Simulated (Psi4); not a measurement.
**CHFO (formyl fluoride) at wB97M-V/def2-TZVPP**

What is the vertical singlet–triplet gap of CHFO (formyl fluoride) at wB97M-V/def2-TZVPP? 

Program for the calculation: Psi4 1.11.

2 further runs of the same task are left out: 2 set aside as unsound or not needed.

**Experimental background.**

NIST CCCBDB quotes, for the gas: dipole moment 2.02 D.

The runs below are set against these values where they give the same quantity.

## (1) The system as given

CHFO has 4 atoms, charge 0, and is taken as a singlet. SMILES: `O=CF`. The coordinates come from a PBE0-D4/def2-TZVP relaxation.

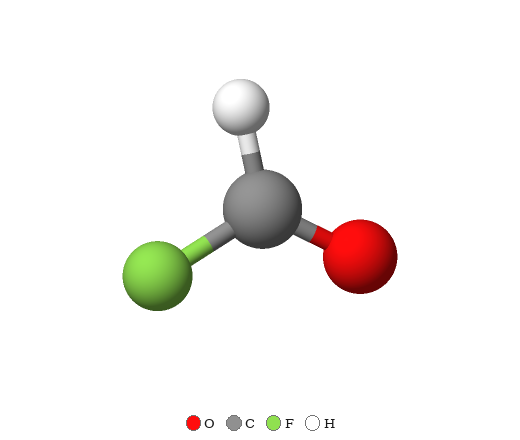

Viewed from a chosen angle; oxygen red, carbon grey, fluorine green, hydrogen white.

## (2) The energy at wB97M-V/def2-TZVPP

Input file input.inp:

```
memory 2.2 GB

molecule {
  O     -1.68060903     0.38017510     1.56420190
  C     -0.08768329     0.12759431     0.04085588
  F      1.10586773    -2.06322188    -0.34359000
  H      0.66242460     1.55547137    -1.26148667
  units bohr
  symmetry c1
}

set globals {
  basis                def2-TZVPP
  reference            rks
  puream               true
  e_convergence        1e-09
  d_convergence        1e-08
  scf_type             pk
  dft_radial_points    99
  dft_spherical_points 590
}

energy('wb97m-v')
```

The run is started by

```bash
$ psi4 input.inp input.out -n 1
```

input.out:

```text
[...]
  Running in c1 symmetry.
[...]
  Nuclear repulsion =   67.665503844173571
[...]
  Multiplicity = 1
[...]
  Nalpha       = 12
  Nbeta        = 12
[...]
    Number of basis functions: 107
[...]
   @RKS iter   1:  -213.70040141520604   -4.66724e-01   5.22487e-03 ADIIS/DIIS
[...]
   @RKS iter  11:  -213.80752554614847   -8.46967e-12   5.24313e-09 DIIS
[...]
    Orbital Energies [Eh]
    ---------------------
    Doubly Occupied:
       1A    -24.945085     2A    -19.370513     3A    -10.523887
       4A     -1.401773     5A     -1.227096     6A     -0.788272
       7A     -0.690005     8A     -0.629710     9A     -0.622246
      10A     -0.535312    11A     -0.504513    12A     -0.439772
[...]
  @RKS Final Energy:  -213.80752554614847
   => Energetics <=
    Nuclear Repulsion Energy =             67.6655038441735712
    One-Electron Energy =                -428.2878209131534391
    Two-Electron Energy =                 164.7632816411027363
    DFT Exchange-Correlation Energy =     -18.0481811913864689
    Empirical Dispersion Energy =           0.0000000000000000
    VV10 Nonlocal Energy =                  0.0996910731151645
    Total Energy =                       -213.8075255461484687
[...]
 Multipole Moments:
 ------------------------------------------------------------------------------------
     Multipole            Electronic (a.u.)      Nuclear  (a.u.)        Total (a.u.)
 ------------------------------------------------------------------------------------
 L = 1.  Multiply by 2.5417464519 to convert [e a0] to [Debye]
 Dipole X            :          0.6538314           -0.2277781            0.4260533
 Dipole Y            :         -1.3981407            1.8022228            0.4040821
 Dipole Z            :         -0.1357142           -0.4500990           -0.5858132
 Magnitude           :                                                    0.8294461
[...]
```

Run time: 1.7 min. Hardware: 1 thread of AMD EPYC 7R43 (Zen 3), shared host; peak memory 1.1 GiB.

## (3) The triplet at the same level

Input file run.py:

```python
import psi4

psi4.set_memory(2200000000)
psi4.set_num_threads(1)
psi4.set_output_file('psi4.out', False)

geom = psi4.geometry("""
0 3
O     -1.68060903     0.38017510     1.56420190
C     -0.08768329     0.12759431     0.04085588
F      1.10586773    -2.06322188    -0.34359000
H      0.66242460     1.55547137    -1.26148667
units au
symmetry c1
no_reorient
no_com
""")

psi4.set_options({
    'basis': 'def2-TZVPP',
    'reference': 'uks',
    'puream': True,
    'e_convergence': 1e-09,
    'd_convergence': 1e-08,
    'scf_type': 'pk',
    'dft_radial_points': 99,
    'dft_spherical_points': 590,
    'maxiter': 100,
})

energy_value, wavefunction = psi4.energy("wb97m-v", molecule=geom, return_wfn=True)
print('E =', round(energy_value, 9))
```

The run is started by

```bash
$ python run.py
```

psi4.out:

```text
[...]
  Running in c1 symmetry.
[...]
  Nuclear repulsion =   67.665503844173571
[...]
  Multiplicity = 3
[...]
  Nalpha       = 13
  Nbeta        = 11
[...]
    Number of basis functions: 107
[...]
   @UKS iter   1:  -213.52638283972769   -2.92706e-01   3.67190e-03 DIIS/ADIIS
[...]
   @UKS iter  15:  -213.60346794198946   -2.27658e-11   7.25429e-09 DIIS
[...]
   @S^2 Observed:                2.005022633E+00
[...]
    Orbital Energies [Eh]
    ---------------------
    Alpha Occupied:
       1A    -24.935530     2A    -19.453933     3A    -10.448736
       4A     -1.394473     5A     -1.295114     6A     -0.787183
       7A     -0.706761     8A     -0.671798     9A     -0.645468
      10A     -0.556511    11A     -0.548533    12A     -0.515713
      13A     -0.230467
    Alpha Virtual:
      14A      0.138374    15A      0.161597    16A      0.191326
      17A      0.266234    18A      0.313375    19A      0.370970
      20A      0.447624    21A      0.475775    22A      0.542049
      23A      0.543755    24A      0.583855    25A      0.640731
[...]
  @UKS Final Energy:  -213.60346794198946
   => Energetics <=
    Nuclear Repulsion Energy =             67.6655038441735712
    One-Electron Energy =                -427.9801639376252069
    Two-Electron Energy =                 164.6741669899433020
    DFT Exchange-Correlation Energy =     -18.0625748516402780
    Empirical Dispersion Energy =           0.0000000000000000
    VV10 Nonlocal Energy =                  0.0996000131591285
    Total Energy =                       -213.6034679419894644
[...]
 Multipole Moments:
 ------------------------------------------------------------------------------------
     Multipole            Electronic (a.u.)      Nuclear  (a.u.)        Total (a.u.)
 ------------------------------------------------------------------------------------
 L = 1.  Multiply by 2.5417464519 to convert [e a0] to [Debye]
 Dipole X            :          3.3922210           -3.3557378            0.0364832
 Dipole Y            :         13.6116303          -13.2065589            0.4050715
 Dipole Z            :         -8.5952286            8.4049538           -0.1902748
 Magnitude           :                                                    0.4490194
[...]
```

The script printed:

```text
E = -213.603467942
```

It took 2.7 min on 1 thread of AMD EPYC 7R43 (Zen 3), shared host; peak memory 1.1 GiB.

## (4) Outcome

At wB97M-V/def2-TZVPP:

| quantity | value |
| --- | --- |
| singlet: total energy | -213.80753 Eh |
| singlet: dipole moment | 2.11 D |
| singlet: HOMO energy | -11.97 eV |
| singlet: LUMO energy | 1.52 eV |
| singlet: HOMO–LUMO gap | 13.49 eV |
| triplet: total energy | -213.60347 Eh |
| triplet: dipole moment | 1.14 D |
| triplet: HOMO energy (highest over α and β) | -6.27 eV |
| triplet: LUMO energy (lowest over α and β) | -3.89 eV |
| triplet: ⟨S²⟩ | 2.005 |
| vertical energy of the triplet above the singlet | 5.553 eV |

**Reading.** At this shape the triplet lies 5.55 eV (128 kcal/mol) above the singlet. At wB97M-V/def2-TZVPP: The measured dipole moment is 2.02 D (NIST CCCBDB); the computed value is 0.09 D (4 %) too high.
